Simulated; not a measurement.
# Angle-resolved view of monolayer WCu2S4, part 3 of 3

How far below the vacuum do the levels of monolayer WCu2S4 lie, and where along the normal do they sit? Spin–orbit coupling is left out of the bands unless a step names it.

DFT, PBEsol, plane-wave PAW, default files, scalar-relativistic.

So far, gap on the k-mesh (eV): step 3 (relaxation) 1.59; step 4 (bands by layer) 1.59.

**5. A slab without images along the normal**

Cutting the Coulomb interaction along the normal removes the images by another route.

File input.yaml:

```yaml
crystal:
  lattice:
    - [5.41400866, 0.0, 0.0]
    - [0.0, 5.41400866, 0.0]
    - [0.0, 0.0, 17.5795344979]
  atoms:
    - { symbol: S, position: [0.7604827289, 0.2395172711, 0.5724258432] }
    - { symbol: S, position: [0.2395172711, 0.7604827289, 0.5724258432] }
    - { symbol: W, position: [0.0, 0.0, 0.5] }
    - { symbol: Cu, position: [0.5, 0.0, 0.5] }
    - { symbol: Cu, position: [0.0, 0.5, 0.5] }
    - { symbol: S, position: [0.2395172711, 0.2395172711, 0.4275741568] }
    - { symbol: S, position: [0.7604827289, 0.7604827289, 0.4275741568] }
  periodic: [true, true, false]
kpoints:
  mp_grid: { grid: [6, 6, 1] }
scf:
  occupations: { method: fermi_dirac, width: 0.02 }
  n_extra_bands: 11
hamiltonian:
  xc: pbesol
  pseudopotentials: { kind: paw }
output:
  forces: true
  write_potential: true
  volumetric_format: []
  dos:
    projected: true
    de: 0.05
    e_range: [-30, 12]
    method: { smearing: { sigma: 0.12, scheme: gaussian } }
```

The run is started by

```bash
$ dft run input.yaml --threads 4 --pin off --max-ram 12288MiB --backend cpu --events-out ev --progress --plain --runs-dir out
```

Numbers of over 12 decimals in the logs are rounded to 6 here.

What it wrote:

```text
Warning: crystal.periodic: the lattice vector that does not repeat stood 0.000° off the slab's normal, 17.580 Å along it as the deck builds it. The run solves the slab on a vector along the normal, 28.893 Å long, with every atom where it was (on the deck's vector they left 15.03 Å outside them, and the widest stretch free of ions among them is 1.27 Å). A fractional position that the run reports is one of the run's ce [...]
crystal.periodic: the lattice vector that does not repeat stood 0.000° off the slab's normal, 17.580 Å along it as the deck builds it. The run solves the slab on a vector along the normal, 28.893 Å long, with every atom where it was (on the deck's vector they left 15.03 Å outside them, and the widest stretch free of ions among them is 1.27 Å). A fractional position that the run reports is one of the run's cell, which [...]
[...]
Crystal: 7 atoms, lattice volume = 846.892 Å³
Basis set: ecut = 420 eV, 16437 PW (Γ), exchange–correlation on 80×80×400 points (8 copies of the dense FFT grid, shifted against one another)
Bands: 49, of which v1, the nominal top of the filled ones, is band 38 counted from 1 (37 counted from 0)
Symmetry: 8 space group operations
[...]
k-points: 10 of 36
[...]
SCF iter   1: F=—  HF=-26976.731510 eV  |F-HF|=—  |Δ(HF+E_count)|=         —  Δρ=4.62e-3  dr2=2.08e-1  ethr=1.77e-3  ⟨swp⟩=17.3  Hψ=3441  notcnv=0
[...]
SCF iter   9: F=-26976.701278 eV  HF=-26976.701278 eV  |F-HF|=7.58e-9  |Δ(HF+E_count)|=   2.38e-7  Δρ=1.33e-6  dr2=2.65e-8  ethr=1.32e-10  ⟨swp⟩=31.8  Hψ=5811  notcnv=0
SCF 1 converged in 9 iterations: F = -26976.701278 eV  dr2 = 2.65e-8
[...]
SCF converged after 9 iterations
Free energy (F): -26976.701278 eV
[...]
Internal energy: -26976.701278 eV  (E = F + TS)
E sigma→0 (E₀):  -26976.701278 eV
Fermi energy:    -4.936537 eV
[...]
--- Forces (eV/Å), atoms counted from 1 ---
  atom   1  S      0.00640148    -0.00640148     0.02375703
  atom   2  S     -0.00640148     0.00640148     0.02375703
  atom   3  W      0.00000000    -0.00000000    -0.00000000
  atom   4  Cu    -0.00000000    -0.00000000     0.00000000
  atom   5  Cu    -0.00000000     0.00000000     0.00000000
  atom   6  S     -0.00640148    -0.00640148    -0.02375703
  atom   7  S      0.00640148     0.00640148    -0.02375703
  max |Σ_I F_I| component: 1.65e-16 eV/Å
--- Band table (eV; the first three rows and the last of 10) ---
  k-point 0: bands = [... 34 lower, -7.2539, -6.4564, -6.4564, -6.4098, -4.1434, -3.7840, -3.5353, -3.1357, ... 7 higher]
  k-point 1: bands = [... 34 lower, -7.0419, -6.6643, -6.5816, -6.1795, -4.0369, -3.8074, -3.4199, -3.1597, ... 7 higher]
  k-point 2: bands = [... 34 lower, -7.2934, -6.7411, -6.4305, -6.0107, -3.9046, -3.8023, -3.3165, -3.0902, ... 7 higher]
  k-point 9: bands = [... 34 lower, -7.5030, -5.9548, -5.9548, -5.7293, -3.6942, -3.4827, -3.0636, -2.6000, ... 7 higher]
  ° read free of the cell's end (the report's vacuum.weakly_bound_levels)
```

It took 10 s on 4 threads of Intel Xeon Platinum 8488C (Sapphire Rapids), shared host; peak memory 1.5 GiB.

This step gave:

* Fermi energy: -4.937 eV

From the valence-band maximum. The planar mean, electrostatic potential by z:

| z (Å) | planar mean, electrostatic potential (eV) |
| --- | --- |
| 0 | 5.73 |
| 2 | 5.73 |
| 4 | 5.73 |
| 6 | 5.48 |
| 8 | -4.95 |
| 10 | -3.32 |
| 12 | 5.67 |
| 14 | 5.73 |
| 16 | 5.73 |
| 18 | 5.73 |
| 20 | 5.73 |
| 22 | 5.73 |
| 24 | 5.73 |
| 26 | 5.73 |
| 28 | 5.73 |

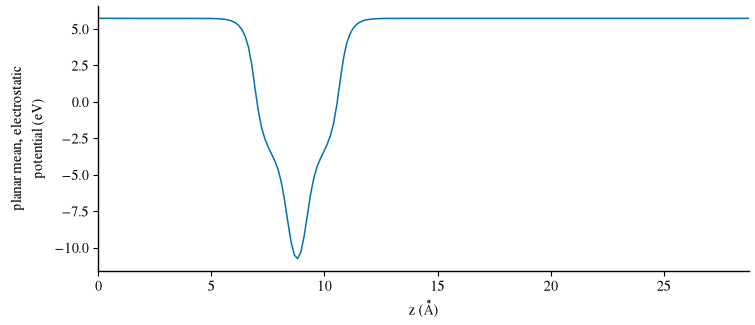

Planar mean, electrostatic potential, plotted against z.

The two runs compared:

| quantity | this run | base run | difference |
| --- | --- | --- | --- |
| gap on the k-mesh (eV) | 1.5859 | 1.5859 | -3.4e-5 |

The ionisation potential, upper vacuum level less the lowest empty level (Kohn–Sham affinity) and gap on the k-mesh move by 0.00 eV at most against the base run, and the converged energy is the same to the last digits.

**6. Constant-energy maps**

Analysers record intensity over the zone at fixed energy, so the same weights are taken on a square grid of wave vectors.

Changes to input.yaml since step 5:

```diff
@@ -13,3 +13,2 @@
     - { symbol: S, position: [0.7604827289, 0.7604827289, 0.4275741568] }
-  periodic: [true, true, false]
 kpoints:
@@ -26,6 +25,18 @@
   volumetric_format: []
-  dos:
-    projected: true
-    de: 0.05
-    e_range: [-30, 12]
-    method: { smearing: { sigma: 0.12, scheme: gaussian } }
+  eigenstates:
+    kpoints:
+      - [0.3796003, 0.3796003, 0.0]
+      - [0.4571503, 0.3796003, 0.0]
+      - [-0.4652998, 0.3796003, 0.0]
+      - [-0.3877498, 0.3796003, 0.0]
+      - [-0.3101998, 0.3796003, 0.0]
+      - [-0.2326499, 0.3796003, 0.0]
+      # [... 73 more points ...]
+      - [0.07755, -0.07755, 0.0]
+      - [0.0, 0.0, 0.0]
+    e_range: [-3.0, 1.5]
+    unfold:
+      supercell_matrix: [[1, 0, 0], [0, 1, 0], [0, 0, 1]]
+      layers:
+        axis: 3
+        edges: [0.200037, 0.399132, 0.465869, 0.534131, 0.600868, 0.799963]
```

What it wrote:

```text
[...]
Crystal: 7 atoms, lattice volume = 515.282 Å³
Basis set: ecut = 420 eV, 10015 PW (Γ), exchange–correlation on 80×80×240 points (8 copies of the dense FFT grid, shifted against one another)
Bands: 49, of which v1, the nominal top of the filled ones, is band 38 counted from 1 (37 counted from 0)
Symmetry: 8 space group operations
[...]
k-points: 10 of 36
[...]
SCF iter   1: F=—  HF=-26976.731395 eV  |F-HF|=—  |Δ(HF+E_count)|=         —  Δρ=5.72e-3  dr2=1.88e-1  ethr=1.77e-3  ⟨swp⟩=9.5  Hψ=2417  notcnv=0  defer=2
[...]
SCF iter  10: F=-26976.701282 eV  HF=-26976.701282 eV  |F-HF|=1.82e-10  |Δ(HF+E_count)|=   1.25e-8  Δρ=3.42e-7  dr2=8.52e-10  ethr=1.32e-10  ⟨swp⟩=12.5  Hψ=3377  notcnv=0
SCF 1 converged in 10 iterations: F = -26976.701282 eV  dr2 = 8.52e-10
[...]
SCF converged after 10 iterations
Free energy (F): -26976.701282 eV
[...]
Internal energy: -26976.701282 eV  (E = F + TS)
E sigma→0 (E₀):  -26976.701282 eV
Fermi energy:    -1.320631 eV
[...]
--- Forces (eV/Å), atoms counted from 1 ---
  atom   1  S      0.00637624    -0.00637624     0.02377293
  atom   2  S     -0.00637624     0.00637624     0.02377293
  atom   3  W      0.00000000     0.00000000     0.00000000
  atom   4  Cu    -0.00000000     0.00000000     0.00000000
  atom   5  Cu    -0.00000000     0.00000000     0.00000000
  atom   6  S     -0.00637624    -0.00637624    -0.02377293
  atom   7  S      0.00637624     0.00637624    -0.02377293
  max |Σ_I F_I| component: 1.04e-17 eV/Å
--- Band table (eV; the first three rows and the last of 10) ---
  k-point 0: bands = [... 34 lower, -3.6380, -2.8405, -2.8405, -2.7940, -0.5275, -0.1681, 0.0807, 0.4802, ... 7 higher]
  k-point 1: bands = [... 34 lower, -3.4260, -3.0484, -2.9657, -2.5636, -0.4209, -0.1915, 0.1960, 0.4562, ... 7 higher]
  k-point 2: bands = [... 34 lower, -3.6775, -3.1252, -2.8146, -2.3948, -0.2886, -0.1864, 0.2994, 0.5258, ... 7 higher]
  k-point 9: bands = [... 34 lower, -3.8871, -2.3389, -2.3389, -2.1134, -0.0783, 0.1332, 0.5523, 1.0159, ... 7 higher]
```

It took 37 s on 4 threads; peak memory 1.7 GiB.

This step gave:

| Item | Value |
| --- | --- |
| Fermi energy | -1.321 eV |

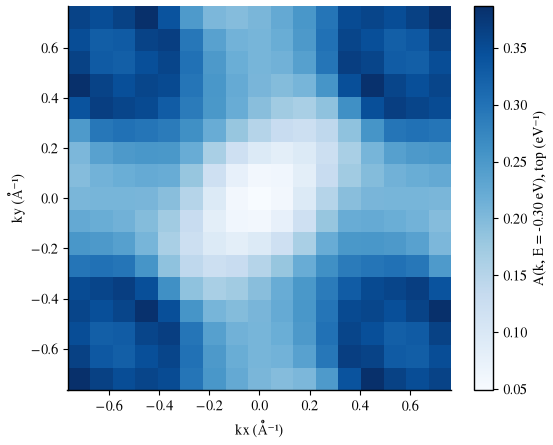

A(k, E = -0.30 eV), top over kx and ky. Zero: valence-band maximum; centre [0, 0, 0]; axes [1, 0, 0], [0, 1, 0].

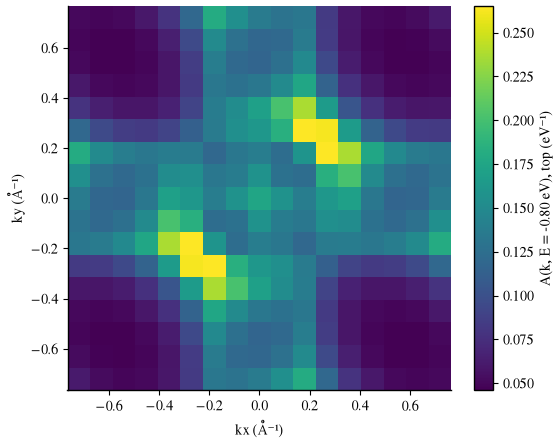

A(k, E = -0.80 eV), top over kx and ky. Zero: valence-band maximum; centre [0, 0, 0]; axes [1, 0, 0], [0, 1, 0].

Levels are drawn here with a half width of 0.2 eV, so heights of A(k,E) don't compare between steps with other widths.

In the map at -0.30 eV the intensity peaks 1.02 Å⁻¹ from the map's centre (the map runs past the first zone), and 93 % of the points pass 30 % of that peak; the grid step of 0.09 Å⁻¹ is coarse against sharp contours.

**7. Summary of results**

- ionisation potential: 5.73 eV
- electron affinity (Kohn–Sham): 4.14 eV

The valence top of monolayer WCu2S4 lies 5.73 eV below the vacuum and the lowest empty level 4.14 eV. The gap on the path is indirect, from M to Γ. The scalar-relativistic gap is 0.18 eV wider than in the crystal as given, the usual direction, since the bands that disperse along the stacking narrow in few sheets; relaxation of the sheet may add to it. At 21.2 eV the valence spectrum has its highest listed peaks within 10.8 eV at 2.1 eV (mixed, W 5d leading), 2.6 eV (S 3p), 3.1 eV (S 3p), 3.8 eV (S 3p) and 4.2 eV (mixed, S 3p leading). At 1486.7 eV the valence spectrum has its highest listed peaks within 13 eV at 2.1 eV (Cu 3d), 3.1 eV (Cu 3d), 3.8 eV (mixed, Cu 3d leading), 4.2 eV (mixed, W 5d leading) and 12.4 eV (S 3s). The shell named is the one with most of the intensity, cross sections included, not always the one with most states there. In the main run, from 1486.7 eV towards hard X-rays the S 3s share grows by 25 points, as its cross section falls more slowly with photon energy than those of the shells it gains on. With Coulomb interaction cut along the normal, the ionisation potential stays within 0.02 eV. The structure comes from a computed Materials Project entry, not from a measurement. The in-plane lattice is the parent's, not this functional's own, and band edges are sensitive to such strain. Spin–orbit coupling is left out, which matters for the heavy atoms here. The affinity uses the Kohn–Sham gap, which is too small, so the true affinity is lower and the true ionisation potential usually higher.

[Logs are printed without paths, hosts, clocks, repeated set-up lines and the standing remarks that a program may print on its own settings, such as how far it seeks lower states.]

[Hosts, paths, dates, database ids (printed as entryN), source tags and the programs' standing remarks are cut or masked in the printed files.]

[Maps of the electrostatic potential energy from the program leave out the sawtooth potential of an applied field or a dipole correction, so their vacuum need not be flat; work functions include it.]
